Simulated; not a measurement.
# NH (triplet): the correlation ladder, cc-pVTZ, part 2 of 2

Gaussian basis; cc-pVTZ, core rule «outside noble gas», up to 1 orbitals frozen. Earlier steps stand in the parts before.

## (8) CCSDT(Q) on UHF

in.yaml reads:

```yaml
crystal:
  periodic: [false, false, false]
  atoms:
    - {symbol: N, position_ang: [0.000000, 0.000000, 0.000000]}
    - {symbol: H, position_ang: [0.000000, 0.000000, 1.039430]}
basis:
  gaussian: {orbitals: cc-pVTZ}
magnetization: {spin_polarized: true, initial_magnetization: 2}
correlation: {method: ccsdt_q, electrons: outside_noble_gas}
```

Launch:

```sh
> dft run in.yaml --threads 1 --pin off --events-out ev --progress --plain --max-ram 2502MiB
```

Output:

```text
Functional definition: HF
  name "HF"
  cite "Fock, Z. Phys. 61, 126 (1930) doi:10.1007/BF01340294"
  parent pbe
  exchange = exact_x
  correlation = 0
489 factors; integrals over basis functions are off by at most 1.8e-7 eV
mean field evaluation 1: about -1495.7346 eV, gradient 8.5e0 eV
mean field evaluation 2: about -1495.7355 eV, gradient 8.5e0 eV
mean field evaluation 4: about -1496.1088 eV, gradient 7.2e-1 eV
mean field evaluation 8: about -1496.1131 eV, gradient 4.4e-4 eV
mean field evaluation 16: about -1496.1131 eV, gradient 2.3e-6 eV
mean field -1496.11307468 eV, -54.9811413927 hartree, gradient 2.3e-6 eV, S^2 2.015431; 0 other end points of the search recorded, 0 dependent functions left out
1 core orbitals not correlated: weight in the atoms' cores, before any rotation towards them, 1.000 or more for the frozen orbitals, at most 0.000 for the correlated occupied ones
reference -1496.11307468 eV, -54.9811413927 hartree; 4, 2 occupied and 39, 41 virtual orbitals, 489 factors
second order -3.72207011 eV of doubles, -0.00000000 eV of singles
cycle   1  -4.09910803 eV  change   -3.8e-1 eV  update   4.1e-2
cycle   2  -4.34863477 eV  change   -2.5e-1 eV  update   1.7e-2
cycle   3  -4.35700166 eV  change   -8.4e-3 eV  update   5.6e-3
cycle   4  -4.35057645 eV  change    6.4e-3 eV  update   2.6e-3
cycle   5  -4.35267255 eV  change   -2.1e-3 eV  update   1.1e-3
cycle   6  -4.35359884 eV  change   -9.3e-4 eV  update   6.4e-4
cycle   7  -4.35352033 eV  change    7.9e-5 eV  update   2.6e-4
cycle   8  -4.35366312 eV  change   -1.4e-4 eV  update   1.2e-4
cycle   9  -4.35360074 eV  change    6.2e-5 eV  update   5.5e-5
cycle  10  -4.35357227 eV  change    2.8e-5 eV  update   1.8e-5
cycle  11  -4.35358856 eV  change   -1.6e-5 eV  update   6.2e-6
cycle  12  -4.35359149 eV  change   -2.9e-6 eV  update   2.6e-6
cycle  13  -4.35359384 eV  change   -2.4e-6 eV  update   8.4e-7
cycle  14  -4.35359312 eV  change    7.2e-7 eV  update   3.5e-7
cycle  15  -4.35359268 eV  change    4.4e-7 eV  update   1.4e-7
perturbative correction -0.00265309 eV, -0.0000974991 hartree
Total energy: -1500.46932045 eV, -55.1412304719 hartree
```

Wall time 12 s (1 thread of Intel Xeon Platinum 8488C, shared host); peak memory 0.25 GiB.

From the report: ⟨S²⟩ of the determinant 2.015 (pure triplet: 2.00); correlation -4.3562 eV; T1 0.010; largest double amplitude 0.05.

## (9) CASSCF and MRCISD+Q, 6 electrons in 5 orbitals

in.yaml reads:

```yaml
crystal:
  periodic: [false, false, false]
  atoms:
    - {symbol: N, position_ang: [0.000000, 0.000000, 0.000000]}
    - {symbol: H, position_ang: [0.000000, 0.000000, 1.039430]}
basis:
  gaussian: {orbitals: cc-pVTZ}
magnetization: {spin_polarized: false, initial_magnetization: 2}
correlation: {method: fic_mrcisd_q, electrons: outside_noble_gas, active_space: {window: {electrons: 6, orbitals: 5}, shells: [{species: H, l: s, shell: 1}, {species: "N", l: s, shell: 2}, {species: "N", l: p, shell: 2}]}}
```

The command is unchanged.

Output:

```text
Functional definition: HF
  name "HF"
  cite "Fock, Z. Phys. 61, 126 (1930) doi:10.1007/BF01340294"
  parent pbe
  exchange = exact_x
  correlation = 0
489 factors; integrals over basis functions are off by at most 1.8e-7 eV
mean field evaluation 1: about -1495.5541 eV, gradient 9.0e0 eV
mean field evaluation 2: about -1495.5544 eV, gradient 9.0e0 eV
mean field evaluation 4: about -1495.9020 eV, gradient 6.5e-1 eV
mean field evaluation 8: about -1495.9042 eV, gradient 4.7e-4 eV
mean field -1495.90415200 eV, -54.9734636259 hartree, gradient 2.4e-6 eV, S^2 2.000000; 0 other end points of the search recorded, 0 dependent functions left out
reference -1495.90415200 eV, -54.9734636259 hartree; 5, 3 occupied and 39, 41 virtual orbitals, 489 factors
state -1496.61442223 eV, -54.9995655753 hartree
contracted CI cycle   1: correlation 0.00000000 eV, 0.0000000000 hartree, residual 2.16e1 eV
contracted CI cycle   2: correlation -3.57984690 eV, -0.1315569471 hartree, residual 3.39e0 eV
contracted CI cycle   3: correlation -3.67952820 eV, -0.1352201674 hartree, residual 7.14e-1 eV
contracted CI cycle   4: correlation -3.68457460 eV, -0.1354056190 hartree, residual 1.65e-1 eV
contracted CI cycle   5: correlation -3.68483961 eV, -0.1354153582 hartree, residual 3.81e-2 eV
contracted CI cycle   6: correlation -3.68485333 eV, -0.1354158623 hartree, residual 7.86e-3 eV
contracted CI cycle   7: correlation -3.68485390 eV, -0.1354158833 hartree, residual 1.66e-3 eV
contracted CI cycle   8: correlation -3.68485393 eV, -0.1354158842 hartree, residual 3.54e-4 eV
state -1496.61442223 eV, -54.9995655753 hartree; corrected -1500.44949668 eV, -55.1405019619 hartree
Total energy: -1500.44949668 eV, -55.1405019619 hartree
Checks for a lower state left out: starts, orbital_swaps
```

Run time: 0.76 s. Hardware: 1 thread of Intel Xeon Platinum 8488C, shared host.

From the report: 24 determinants; active occupations 2.00, 1.97, 1.00, 1.00, 0.03.

## (10) CASSCF and NEVPT4(SD), 6 electrons in 5 orbitals

in.yaml reads:

```yaml
crystal:
  periodic: [false, false, false]
  atoms:
    - {symbol: N, position_ang: [0.000000, 0.000000, 0.000000]}
    - {symbol: H, position_ang: [0.000000, 0.000000, 1.039430]}
basis:
  gaussian: {orbitals: cc-pVTZ}
magnetization: {spin_polarized: false, initial_magnetization: 2}
correlation: {method: fic_nevpt4_sd, electrons: outside_noble_gas, active_space: {window: {electrons: 6, orbitals: 5}, shells: [{species: H, l: s, shell: 1}, {species: "N", l: s, shell: 2}, {species: "N", l: p, shell: 2}]}}
```

The command is unchanged.

Output:

```text
Functional definition: HF
  name "HF"
  cite "Fock, Z. Phys. 61, 126 (1930) doi:10.1007/BF01340294"
  parent pbe
  exchange = exact_x
  correlation = 0
489 factors; integrals over basis functions are off by at most 1.8e-7 eV
mean field evaluation 1: about -1495.5541 eV, gradient 9.0e0 eV
mean field evaluation 2: about -1495.5544 eV, gradient 9.0e0 eV
mean field evaluation 4: about -1495.9020 eV, gradient 6.5e-1 eV
mean field evaluation 8: about -1495.9042 eV, gradient 4.7e-4 eV
mean field -1495.90415200 eV, -54.9734636259 hartree, gradient 2.4e-6 eV, S^2 2.000000; 0 other end points of the search recorded, 0 dependent functions left out
reference -1495.90415200 eV, -54.9734636259 hartree; 5, 3 occupied and 39, 41 virtual orbitals, 489 factors
state -1496.61442223 eV, -54.9995655753 hartree
state -1496.61442223 eV, -54.9995655753 hartree; corrected -1500.40320359 eV, -55.1388007222 hartree
Total energy: -1500.40320359 eV, -55.1388007222 hartree
Checks for a lower state left out: starts, orbital_swaps
```

Run time: 1.1 s. Hardware: 1 thread of Intel Xeon Platinum 8488C, shared host.

From the report: 24 determinants; active occupations 2.00, 1.97, 1.00, 1.00, 0.03.

## (11) CASSCF and NEVPT2, 6 electrons in 5 orbitals

in.yaml reads:

```yaml
crystal:
  periodic: [false, false, false]
  atoms:
    - {symbol: N, position_ang: [0.000000, 0.000000, 0.000000]}
    - {symbol: H, position_ang: [0.000000, 0.000000, 1.039430]}
basis:
  gaussian: {orbitals: cc-pVTZ}
magnetization: {spin_polarized: false, initial_magnetization: 2}
correlation: {method: sc_nevpt2, electrons: outside_noble_gas, active_space: {window: {electrons: 6, orbitals: 5}, shells: [{species: H, l: s, shell: 1}, {species: "N", l: s, shell: 2}, {species: "N", l: p, shell: 2}]}}
```

Launched as before.

Output:

```text
Functional definition: HF
  name "HF"
  cite "Fock, Z. Phys. 61, 126 (1930) doi:10.1007/BF01340294"
  parent pbe
  exchange = exact_x
  correlation = 0
489 factors; integrals over basis functions are off by at most 1.8e-7 eV
mean field evaluation 1: about -1495.5541 eV, gradient 9.0e0 eV
mean field evaluation 2: about -1495.5544 eV, gradient 9.0e0 eV
mean field evaluation 4: about -1495.9020 eV, gradient 6.5e-1 eV
mean field evaluation 8: about -1495.9042 eV, gradient 4.7e-4 eV
mean field -1495.90415200 eV, -54.9734636259 hartree, gradient 2.4e-6 eV, S^2 2.000000; 0 other end points of the search recorded, 0 dependent functions left out
reference -1495.90415200 eV, -54.9734636259 hartree; 5, 3 occupied and 39, 41 virtual orbitals, 489 factors
state -1496.61442223 eV, -54.9995655753 hartree
state -1496.61442223 eV, -54.9995655753 hartree; corrected -1499.80631646 eV, -55.1168655248 hartree
Total energy: -1499.80631646 eV, -55.1168655248 hartree
Checks for a lower state left out: starts, orbital_swaps
```

Wall time 0.3 s (1 thread of Intel Xeon Platinum 8488C, shared host).

From the report: 24 determinants; active occupations 2.00, 1.97, 1.00, 1.00, 0.03.

## (12) How many determinants matter

Natural occupations of the CASSCF valence state about the gap (report; correlated orbitals 1 to 5): 1.997, 1.975, 1.000, 1.000, 0.029. The count of effectively unpaired electrons, Σ n²(2 − n)², is 2.01; a single determinant of this spin has 2.

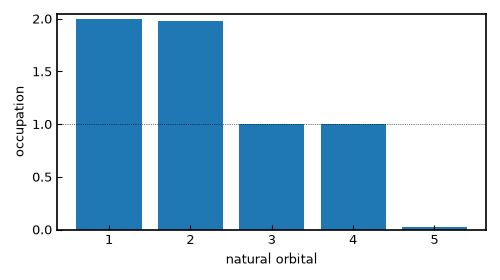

Natural occupations of the CASSCF valence state.

## (13) Misses and costs

The yardstick is UCCSDT(Q), where the cluster series has nearly closed. Rows without a time come out of other runs: HF, MP2 and CCSD of CCSD(T), CCSDT of CCSDT(Q), CASSCF and MRCISD of the multireference runs. The times of RCCSD(T), UCCSD(T) include forces.

Differences are taken before rounding.

```csv
method,energy from the lowest RHF (meV),from UCCSDT(Q) (meV),time
RHF,0.0,+4565.2,
UHF,-208.9,+4356.2,
RMP2,-3943.4,+621.7,
UMP2,-3931.0,+634.2,
CISD,-4354.7,+210.4,1.6 s
RCCSD,-4441.8,+123.4,
UCCSD,-4447.4,+117.8,
RCCSD(T),-4548.2,+17.0,2 s
UCCSD(T),-4550.4,+14.8,1.9 s
BCCD(T),-4548.1,+17.0,0.84 s
RCCSDT,-4560.1,+5.0,
UCCSDT,-4562.5,+2.7,
RCCSDT(Q),-4562.9,+2.3,14 s
UCCSDT(Q),-4565.2,0,12 s
CASSCF valence,-710.3,+3854.9,
NEVPT2 valence,-3902.2,+663.0,0.3 s
NEVPT4(SD) valence,-4499.1,+66.1,1.1 s
MRCISD valence,-4395.1,+170.0,
MRCISD+Q valence,-4545.3,+19.8,0.76 s
```

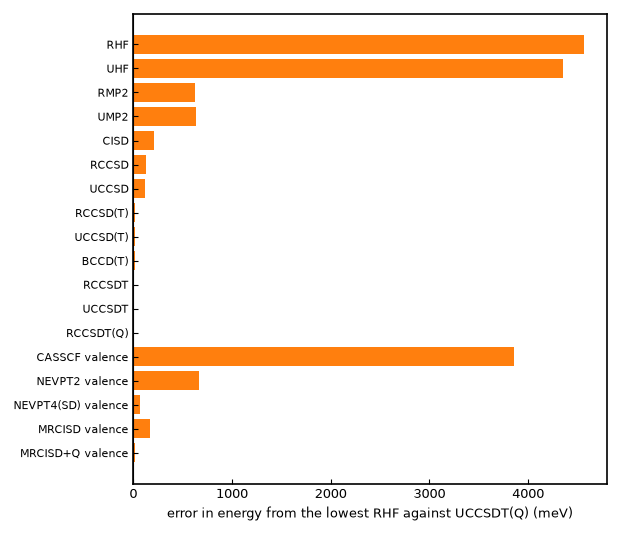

How far each level lands from UCCSDT(Q).

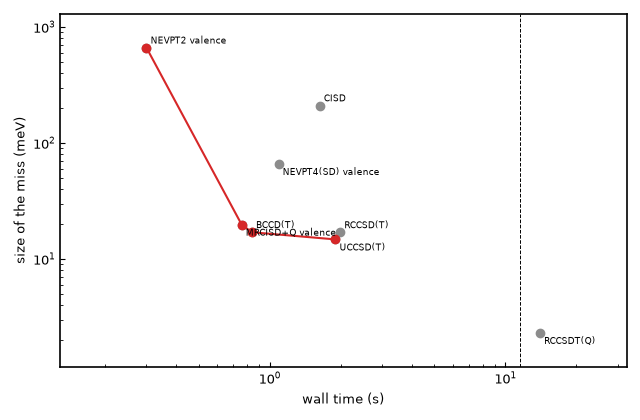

Miss against cost. Red marks the levels that no quicker level drawn beats (of those quicker than the yardstick), and the dashed line is the time of UCCSDT(Q). Times are from a shared host.

With the free atoms at the same levels and basis (separate runs), the atomisation energy is 3.438 eV at UCCSDT(Q), 3.435 eV at RCCSD(T), 3.433 eV at UCCSD(T), 2.076 eV at RHF.

## (14) Results

This closing draws on all 2 parts.

| quantity | value |
| --- | --- |
| UCCSDT(Q) below the RHF energy | -4.5652 eV |
| RMP2 from UCCSDT(Q) | +621.7 meV |
| UMP2 from UCCSDT(Q) | +634.2 meV |
| RCCSD from UCCSDT(Q) | +123.4 meV |
| RCCSD(T) from UCCSDT(Q) | +17.0 meV |
| UCCSD(T) from UCCSDT(Q) | +14.8 meV |
| RCCSDT(Q) from UCCSDT(Q) | +2.3 meV |
| NEVPT2 valence from UCCSDT(Q) | +663.0 meV |
| NEVPT4(SD) valence from UCCSDT(Q) | +66.1 meV |
| MRCISD+Q valence from UCCSDT(Q) | +19.8 meV |
| levels within 1 kcal/mol (43 meV) | RCCSD(T), UCCSD(T), BCCD(T), RCCSDT, UCCSDT, RCCSDT(Q), MRCISD+Q valence |
| T1 diagnostic | 0.018 |
| effectively unpaired electrons | 2.01 |

In words: RCCSD(T) misses by +17.0 meV, 0.4 % of the correlation energy. One determinant dominates. Of the multireference levels listed MRCISD+Q valence comes nearest in total energy (+19.8 meV), which doesn't show that its space is the better one. These misses are within one basis, not against nature; the frozen cores of restricted and unrestricted runs differ, which can shift their rows.

UCCSD(T) reaches 14.8 meV from the reference in 1.9 s, where UCCSDT(Q) took 12 s; the quickest level in the cost chart, NEVPT2 valence, takes 0.3 s and misses by 663.0 meV.
